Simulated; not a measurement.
# Molecular dynamics of CH$_{8}$BNO$_{3}$ (part 1 of 4)

CH$_{8}$BNO$_{3}$, SMILES C[NH2+][B-](O)(O)O, computed with RKS PBE/6-31G*.

The geometry comes from this level: PBE0-D4/def2-TZVP. Figures and captions count atoms from 1; the log counts them from 0 in places.

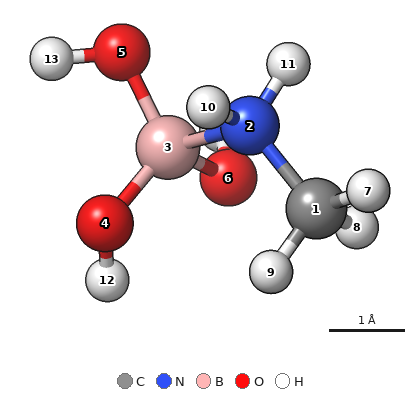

**Figure 1.** The input geometry (ball-and-stick view, seen at a tilt; atoms are numbered from 1 in the order of the input). Bond lengths as drawn: B–N 1.70 Å, B–O 1.43 Å, C–H 1.09 Å, C–N 1.46 Å, H–N 1.02 Å and H–O 0.96 Å.

**Input file**
```yaml
crystal:
  periodic: [false, false, false]
  atoms:
    - {symbol: C, position_ang: [-0.052258, -1.535021, 0.859495]}
    - {symbol: N, position_ang: [0.745182, -0.553672, 0.120605]}
    - {symbol: B, position_ang: [-0.122408, 0.808413, -0.414806]}
    - {symbol: O, position_ang: [-0.492860, 1.471689, 0.798517]}
    - {symbol: O, position_ang: [0.856589, 1.496653, -1.205136]}
    - {symbol: O, position_ang: [-1.217981, 0.264229, -1.158961]}
    - {symbol: H, position_ang: [0.542717, -2.396673, 1.167494]}
    - {symbol: H, position_ang: [-0.872020, -1.855722, 0.219191]}
    - {symbol: H, position_ang: [-0.466747, -1.041318, 1.736968]}
    - {symbol: H, position_ang: [1.503883, -0.194736, 0.691852]}
    - {symbol: H, position_ang: [1.165011, -0.966328, -0.706443]}
    - {symbol: H, position_ang: [-1.446597, 1.549778, 0.837201]}
    - {symbol: H, position_ang: [0.992375, 2.374299, -0.846288]}
    - {symbol: H, position_ang: [-1.147789, 0.549110, -2.070789]}
basis:
  gaussian: {orbitals: "6-31G*"}
hamiltonian: {xc: {name: PBE}}
md: {timestep: 1 fs, n_steps: 50, ensemble: nvt_nose_hoover, temperature: 700, initial_velocities: maxwell_boltzmann, seed: 180}
```

Run on 4 threads of Arm Neoverse V2, 23 GiB of memory available, shared host.

Launch command:
```bash
dft run in.yaml --threads 4 --pin off --events-out ev --progress --plain --max-ram 11315MiB
```

**Output**
```
Functional definition: PBE
  name "PBE"
  cite "Perdew, Burke & Ernzerhof, Phys. Rev. Lett. 77, 3865 (1996) doi:10.1103/PhysRevLett.77.3865"
  parent pbe
  parameter kappa = 0.804
  parameter beta = 0.06672455060314922
  exchange = pbe_x(kappa = kappa, mu = beta*pi^2/3)
  correlation = pbe_c(beta = beta)
1261 factors; their error is unknown
mean field evaluation 1: about -9451.3200 eV, gradient 9.5e1 eV
mean field evaluation 2: about -9422.4552 eV, gradient 1.5e2 eV
mean field evaluation 4: about -9467.1796 eV, gradient 6.9e0 eV
mean field evaluation 8: about -9467.2068 eV, gradient 3.2e-1 eV
mean field evaluation 16: about -9467.2070 eV, gradient 1.0e-4 eV
mean field -9467.20697877 eV, -347.9134393665 hartree, gradient 1.2e-5 eV, S^2 0.000000; 0 other end points of the search recorded, 0 dependent functions left out
the calculation of the forces begins
reference -9467.20700481 eV, -347.9134403235 hartree; 25, 25 occupied and 81, 81 virtual orbitals, 1261 factors
md step     0: t =     0.00 fs  T =   700.0 K  F+E_penalty+E_count = -9467.20697877 eV  E_kin = 1.085784 eV  conserved = -9466.12119478 eV  (28 SCF iters)
these checks for a lower state are left out or cut short: starts, cluster_reference, orbital_swaps, neighbouring_geometries, increment
1261 factors; their error is unknown
mean field -9467.14620442 eV, -347.9112059503 hartree, gradient 2.2e-5 eV, S^2 0.000000; 0 other end points of the search recorded, 0 dependent functions left out
the calculation of the forces begins
reference -9467.14623025 eV, -347.9112068996 hartree; 25, 25 occupied and 81, 81 virtual orbitals, 1261 factors
md step     1: t =     1.00 fs  T =   663.8 K  F+E_penalty+E_count = -9467.14620442 eV  E_kin = 1.029613 eV  conserved = -9466.11659313 eV  (29 SCF iters)
[... from here on the SCF iterations and repeated set-up lines of each step are left out, up to the last step ...]
md step     2: t =     2.00 fs  T =   579.1 K  F+E_penalty+E_count = -9467.00649880 eV  E_kin = 0.898245 eV  conserved = -9466.10826796 eV  (30 SCF iters)
md step     3: t =     3.00 fs  T =   514.4 K  F+E_penalty+E_count = -9466.90624392 eV  E_kin = 0.797838 eV  conserved = -9466.10845938 eV  (29 SCF iters)
md step     4: t =     4.00 fs  T =   474.7 K  F+E_penalty+E_count = -9466.84944479 eV  E_kin = 0.736365 eV  conserved = -9466.11320901 eV  (29 SCF iters)
md step     5: t =     5.00 fs  T =   419.4 K  F+E_penalty+E_count = -9466.76607924 eV  E_kin = 0.650597 eV  conserved = -9466.11572420 eV  (30 SCF iters)
md step     6: t =     6.00 fs  T =   327.7 K  F+E_penalty+E_count = -9466.61955571 eV  E_kin = 0.508302 eV  conserved = -9466.11163729 eV  (29 SCF iters)
md step     7: t =     7.00 fs  T =   241.8 K  F+E_penalty+E_count = -9466.47743402 eV  E_kin = 0.375059 eV  conserved = -9466.10291157 eV  (30 SCF iters)
md step     8: t =     8.00 fs  T =   230.4 K  F+E_penalty+E_count = -9466.46136668 eV  E_kin = 0.357336 eV  conserved = -9466.10474346 eV  (30 SCF iters)
md step     9: t =     9.00 fs  T =   279.1 K  F+E_penalty+E_count = -9466.54602859 eV  E_kin = 0.432955 eV  conserved = -9466.11402947 eV  (30 SCF iters)
md step    10: t =    10.00 fs  T =   312.0 K  F+E_penalty+E_count = -9466.59869573 eV  E_kin = 0.484000 eV  conserved = -9466.11598928 eV  (30 SCF iters)
md step    11: t =    11.00 fs  T =   307.3 K  F+E_penalty+E_count = -9466.58560054 eV  E_kin = 0.476682 eV  conserved = -9466.11061950 eV  (29 SCF iters)
md step    12: t =    12.00 fs  T =   310.0 K  F+E_penalty+E_count = -9466.58484645 eV  E_kin = 0.480911 eV  conserved = -9466.10609604 eV  (29 SCF iters)
md step    13: t =    13.00 fs  T =   359.4 K  F+E_penalty+E_count = -9466.66347581 eV  E_kin = 0.557540 eV  conserved = -9466.10865337 eV  (30 SCF iters)
md step    14: t =    14.00 fs  T =   431.5 K  F+E_penalty+E_count = -9466.78200277 eV  E_kin = 0.669353 eV  conserved = -9466.11608603 eV  (30 SCF iters)
md step    15: t =    15.00 fs  T =   466.9 K  F+E_penalty+E_count = -9466.83633174 eV  E_kin = 0.724279 eV  conserved = -9466.11636058 eV  (30 SCF iters)
md step    16: t =    16.00 fs  T =   463.4 K  F+E_penalty+E_count = -9466.82291085 eV  E_kin = 0.718849 eV  conserved = -9466.10932061 eV  (29 SCF iters)
md step    17: t =    17.00 fs  T =   470.2 K  F+E_penalty+E_count = -9466.83274414 eV  E_kin = 0.729268 eV  conserved = -9466.10974056 eV  (30 SCF iters)
md step    18: t =    18.00 fs  T =   487.9 K  F+E_penalty+E_count = -9466.86362944 eV  E_kin = 0.756758 eV  conserved = -9466.11421829 eV  (28 SCF iters)
md step    19: t =    19.00 fs  T =   482.0 K  F+E_penalty+E_count = -9466.85317196 eV  E_kin = 0.747661 eV  conserved = -9466.11400080 eV  (30 SCF iters)
md step    20: t =    20.00 fs  T =   451.7 K  F+E_penalty+E_count = -9466.80174031 eV  E_kin = 0.700605 eV  conserved = -9466.11077247 eV  (30 SCF iters)
md step    21: t =    21.00 fs  T =   423.0 K  F+E_penalty+E_count = -9466.75549534 eV  E_kin = 0.656147 eV  conserved = -9466.11011130 eV  (31 SCF iters)
md step    22: t =    22.00 fs  T =   401.5 K  F+E_penalty+E_count = -9466.72427192 eV  E_kin = 0.622815 eV  conserved = -9466.11333356 eV  (31 SCF iters)
md step    23: t =    23.00 fs  T =   362.7 K  F+E_penalty+E_count = -9466.66418261 eV  E_kin = 0.562649 eV  conserved = -9466.11449495 eV  (30 SCF iters)
md step    24: t =    24.00 fs  T =   299.7 K  F+E_penalty+E_count = -9466.56104923 eV  E_kin = 0.464845 eV  conserved = -9466.11015656 eV  (29 SCF iters)
md step    25: t =    25.00 fs  T =   250.9 K  F+E_penalty+E_count = -9466.48008491 eV  E_kin = 0.389199 eV  conserved = -9466.10571279 eV  (30 SCF iters)
md step    26: t =    26.00 fs  T =   251.0 K  F+E_penalty+E_count = -9466.48270708 eV  E_kin = 0.389258 eV  conserved = -9466.10912569 eV  (30 SCF iters)
md step    27: t =    27.00 fs  T =   273.2 K  F+E_penalty+E_count = -9466.52091132 eV  E_kin = 0.423698 eV  conserved = -9466.11383093 eV  (29 SCF iters)
md step    28: t =    28.00 fs  T =   276.5 K  F+E_penalty+E_count = -9466.52347668 eV  E_kin = 0.428871 eV  conserved = -9466.11226513 eV  (30 SCF iters)
md step    29: t =    29.00 fs  T =   270.4 K  F+E_penalty+E_count = -9466.50808480 eV  E_kin = 0.419471 eV  conserved = -9466.10736316 eV  (30 SCF iters)
md step    30: t =    30.00 fs  T =   297.2 K  F+E_penalty+E_count = -9466.54628609 eV  E_kin = 0.460927 eV  conserved = -9466.10529713 eV  (31 SCF iters)
md step    31: t =    31.00 fs  T =   371.1 K  F+E_penalty+E_count = -9466.66513755 eV  E_kin = 0.575650 eV  conserved = -9466.11088748 eV  (30 SCF iters)
md step    32: t =    32.00 fs  T =   440.8 K  F+E_penalty+E_count = -9466.77970849 eV  E_kin = 0.683731 eV  conserved = -9466.11921774 eV  (29 SCF iters)
md step    33: t =    33.00 fs  T =   441.3 K  F+E_penalty+E_count = -9466.77551494 eV  E_kin = 0.684475 eV  conserved = -9466.11633557 eV  (31 SCF iters)
md step    34: t =    34.00 fs  T =   399.9 K  F+E_penalty+E_count = -9466.69819189 eV  E_kin = 0.620308 eV  conserved = -9466.10519235 eV  (30 SCF iters)
md step    35: t =    35.00 fs  T =   399.3 K  F+E_penalty+E_count = -9466.69714709 eV  E_kin = 0.619346 eV  conserved = -9466.10708121 eV  (29 SCF iters)
md step    36: t =    36.00 fs  T =   430.2 K  F+E_penalty+E_count = -9466.75177582 eV  E_kin = 0.667301 eV  conserved = -9466.11586087 eV  (30 SCF iters)
md step    37: t =    37.00 fs  T =   423.2 K  F+E_penalty+E_count = -9466.73904536 eV  E_kin = 0.656401 eV  conserved = -9466.11625462 eV  (30 SCF iters)
md step    38: t =    38.00 fs  T =   367.7 K  F+E_penalty+E_count = -9466.64530997 eV  E_kin = 0.570366 eV  conserved = -9466.11066960 eV  (30 SCF iters)
md step    39: t =    39.00 fs  T =   312.0 K  F+E_penalty+E_count = -9466.55211610 eV  E_kin = 0.483981 eV  conserved = -9466.10573355 eV  (30 SCF iters)
md step    40: t =    40.00 fs  T =   301.1 K  F+E_penalty+E_count = -9466.53393088 eV  E_kin = 0.466968 eV  conserved = -9466.10630722 eV  (30 SCF iters)
md step    41: t =    41.00 fs  T =   327.5 K  F+E_penalty+E_count = -9466.57962516 eV  E_kin = 0.507952 eV  conserved = -9466.11286803 eV  (29 SCF iters)
md step    42: t =    42.00 fs  T =   338.7 K  F+E_penalty+E_count = -9466.59743097 eV  E_kin = 0.525407 eV  conserved = -9466.11524131 eV  (29 SCF iters)
md step    43: t =    43.00 fs  T =   317.0 K  F+E_penalty+E_count = -9466.55671726 eV  E_kin = 0.491673 eV  conserved = -9466.11030882 eV  (30 SCF iters)
md step    44: t =    44.00 fs  T =   297.6 K  F+E_penalty+E_count = -9466.52330944 eV  E_kin = 0.461657 eV  conserved = -9466.10889348 eV  (29 SCF iters)
md step    45: t =    45.00 fs  T =   300.4 K  F+E_penalty+E_count = -9466.52566400 eV  E_kin = 0.465971 eV  conserved = -9466.10891621 eV  (31 SCF iters)
md step    46: t =    46.00 fs  T =   323.1 K  F+E_penalty+E_count = -9466.55989706 eV  E_kin = 0.501191 eV  conserved = -9466.11005549 eV  (31 SCF iters)
md step    47: t =    47.00 fs  T =   353.0 K  F+E_penalty+E_count = -9466.60562403 eV  E_kin = 0.547552 eV  conserved = -9466.11178865 eV  (30 SCF iters)
md step    48: t =    48.00 fs  T =   374.6 K  F+E_penalty+E_count = -9466.63642149 eV  E_kin = 0.581104 eV  conserved = -9466.11164429 eV  (30 SCF iters)
md step    49: t =    49.00 fs  T =   385.4 K  F+E_penalty+E_count = -9466.64978705 eV  E_kin = 0.597731 eV  conserved = -9466.11116984 eV  (30 SCF iters)
these checks for a lower state are left out or cut short: starts, cluster_reference, orbital_swaps, neighbouring_geometries, increment
1261 factors; their error is unknown
mean field -9466.65019631 eV, -347.8929779883 hartree, gradient 2.1e-5 eV, S^2 0.000000; 0 other end points of the search recorded, 0 dependent functions left out
the calculation of the forces begins
reference -9466.65022309 eV, -347.8929789725 hartree; 25, 25 occupied and 81, 81 virtual orbitals, 1261 factors
1261 factors; their error is unknown
mean field evaluation 416: about -9466.7193 eV, gradient 1.5e0 eV
mean field -9466.65019631 eV, -347.8929779883 hartree, gradient 3.2e-5 eV, S^2 0.000000; 1 other end points of the search recorded, 0 dependent functions left out
the calculation of the forces begins
reference -9466.65022309 eV, -347.8929789724 hartree; 25, 25 occupied and 81, 81 virtual orbitals, 1261 factors
md step    50: t =    50.00 fs  T =   387.4 K  F+E_penalty+E_count = -9466.65019631 eV  E_kin = 0.600904 eV  conserved = -9466.11130014 eV  (31 SCF iters)
```

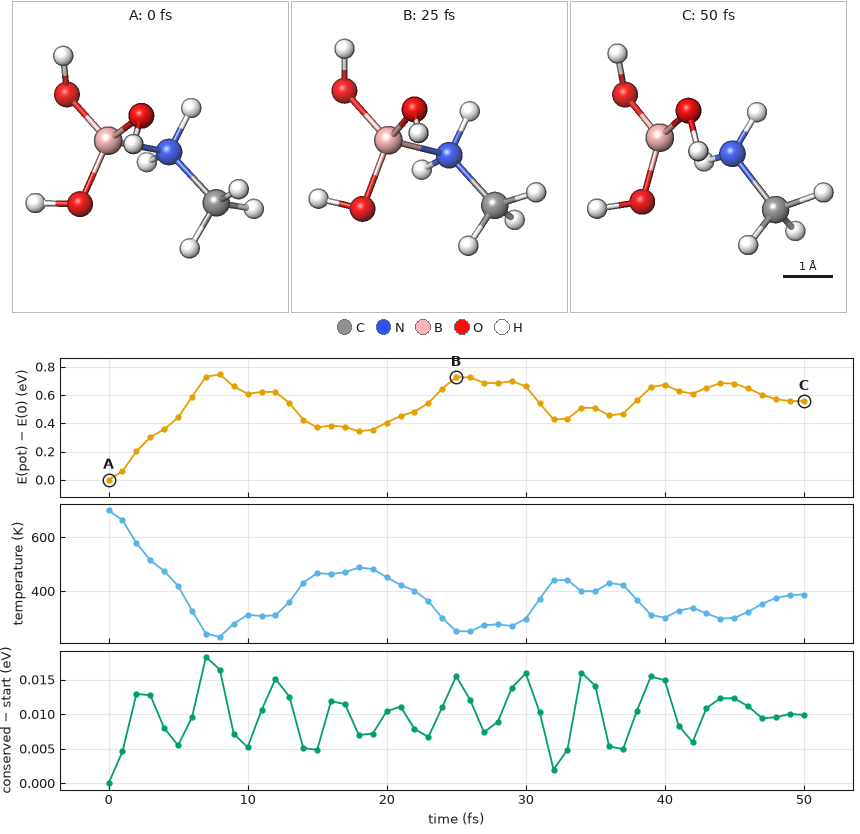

**Figure 2.** Frames of the molecular dynamics (ball-and-stick, seen at a tilt) above the curves, on which the letters mark them. The trajectory kept here has 51 frames over 50 fs. The temperature starts at 700 K, ranges from 230 to 700 K and averages 343 K over the second half. The potential energy ends 0.557 eV above its first value. The conserved quantity stays within 0.018 eV. After an unweighted best fit of the last frame on the first, the root-mean-square displacement is 0.31 Å, and H9 has moved furthest (0.63 Å).

```
Total energy: -9466.65022309 eV, -347.8929789724 hartree
Atom 0 at    -0.046628    -1.722855     0.802443 Å, force    -0.254692     0.382658     1.787904 eV/Å
Atom 1 at     0.792290    -0.673870     0.191951 Å, force    -1.333017     0.508138     0.745205 eV/Å
Atom 2 at    -0.190373     0.971040    -0.449975 Å, force     1.279134     0.470274     1.408509 eV/Å
Atom 3 at    -0.552573     1.706332     0.691973 Å, force    -0.790486    -0.317268     0.480114 eV/Å
Atom 4 at     0.843483     1.500133    -1.180163 Å, force     1.436507     1.351627    -1.190014 eV/Å
Atom 5 at    -1.130841     0.221733    -1.087696 Å, force    -1.925252    -1.797261    -0.669806 eV/Å
Atom 6 at     0.386018    -2.713151     0.655868 Å, force    -0.218654    -0.587509    -0.510295 eV/Å
Atom 7 at    -1.107619    -1.605063     0.422539 Å, force     1.011579    -0.373436     0.278427 eV/Å
Atom 8 at    -0.028558    -1.651842     1.969440 Å, force    -0.224792     0.423150    -1.732939 eV/Å
Atom 9 at     1.575903    -0.411094     0.762454 Å, force     0.616936     0.228846     0.631542 eV/Å
Atom 10 at     1.163912    -0.941839    -0.693750 Å, force     0.310498    -0.492676    -1.125585 eV/Å
Atom 11 at    -1.433122     1.301628     0.873384 Å, force     0.201705     0.464299     0.342099 eV/Å
Atom 12 at     1.028795     2.425832    -0.897062 Å, force    -0.066405    -0.590683     0.030237 eV/Å
Atom 13 at    -1.534622     0.673299    -1.834555 Å, force    -0.043062     0.329842    -0.475397 eV/Å
Dipole moment:     0.074709    -0.343657     0.091003 e Å
```

**Trajectory as extended XYZ (Å, eV, eV/Å), 51 frames, from step=0 to step=50**
```
14
Properties=species:S:1:pos:R:3:forces:R:3 step=0 time_fs=0.0 energy=-9467.20698 temperature=700.0
C    -0.0523   -1.5350    0.8595    0.0210  -0.1835   0.0945
N     0.7452   -0.5537    0.1206   -0.2724   0.1347  -0.0028
B    -0.1224    0.8084   -0.4148   -0.1950   0.3352  -0.1543
O    -0.4929    1.4717    0.7985    0.8061   0.1610   0.5567
O     0.8566    1.4967   -1.2051    0.3449  -0.6264  -0.6794
O    -1.2180    0.2642   -1.1590   -0.5412  -0.5878   0.5856
H     0.5427   -2.3967    1.1675    0.1879  -0.3351   0.1307
H    -0.8720   -1.8557    0.2192   -0.2743  -0.0679  -0.2503
H    -0.4667   -1.0413    1.7370   -0.1385   0.2232   0.2722
H     1.5039   -0.1947    0.6919    0.4211   0.1774   0.2958
H     1.1650   -0.9663   -0.7064    0.2459  -0.2227  -0.4320
H    -1.4466    1.5498    0.8372   -0.7942  -0.0059  -0.0991
H     0.9924    2.3743   -0.8463    0.0107   0.6931   0.4024
H    -1.1478    0.5491   -2.0708    0.1781   0.3048  -0.7200
14
Properties=species:S:1:pos:R:3:forces:R:3 step=1 time_fs=1.0 energy=-9467.14620 temperature=663.8
C    -0.0555   -1.5462    0.8607    1.0375  -0.5284  -0.5422
N     0.7369   -0.5455    0.1121   -0.6219  -0.1661   0.5986
B    -0.1185    0.8129   -0.4168   -0.3724   0.0984   0.0641
O    -0.4875    1.4807    0.7957   -0.3359   0.2440   0.5793
O     0.8486    1.4914   -1.1990    0.7477   0.0453  -0.7846
O    -1.2073    0.2597   -1.1539   -0.7666  -0.2698  -0.8844
H     0.5480   -2.4207    1.1828   -0.1491   0.1073  -0.2388
H    -0.8912   -1.8255    0.2373   -0.4433  -0.3313  -0.4428
H    -0.4368   -1.0619    1.7245   -0.5036   0.7366   1.1374
H     1.4951   -0.2035    0.6771    0.6885   0.4117   0.6678
H     1.1764   -0.9244   -0.7039    0.3419  -0.6396  -1.0087
H    -1.4647    1.5341    0.8149    0.2223  -0.0351  -0.0661
H     0.9807    2.3654   -0.8124    0.0273   0.4048   0.2188
H    -1.1511    0.5383   -2.0999    0.1277  -0.0779   0.7016
14
Properties=species:S:1:pos:R:3:forces:R:3 step=2 time_fs=2.0 energy=-9467.00650 temperature=579.1
C    -0.0580   -1.5578    0.8615    1.5296  -0.6730  -0.9692
N     0.7281   -0.5375    0.1041   -0.4043  -0.5168   0.9373
B    -0.1149    0.8175   -0.4187   -0.5731  -0.1573   0.3184
O    -0.4824    1.4898    0.7932   -1.2795   0.2606   0.5486
O     0.8411    1.4862   -1.1933    1.1958   0.9275  -0.7960
O    -1.1972    0.2550   -1.1494   -1.0279  -0.1107  -1.8714
H     0.5518   -2.4437    1.1959   -0.4111   0.4430  -0.5465
H    -0.9147   -1.7984    0.2511   -0.4023  -0.4871  -0.4534
H    -0.4116   -1.0755    1.7230   -0.6552   1.0105   1.5919
H     1.4930   -0.2084    0.6688    0.6294   0.4675   0.7671
H     1.1910   -0.8886   -0.7111    0.2215  -0.7938  -1.0867
H    -1.4806    1.5181    0.7919    1.0395  -0.0039   0.0102
H     0.9694    2.3603   -0.7764    0.0143  -0.0784  -0.0793
H    -1.1532    0.5268   -2.1224    0.1234  -0.2882   1.6288
```

Cost: the run behind this (14 atoms in its input) needed 53 s of wall time on 4 threads of Arm Neoverse V2. The machine was shared with other jobs. The program was a development build.
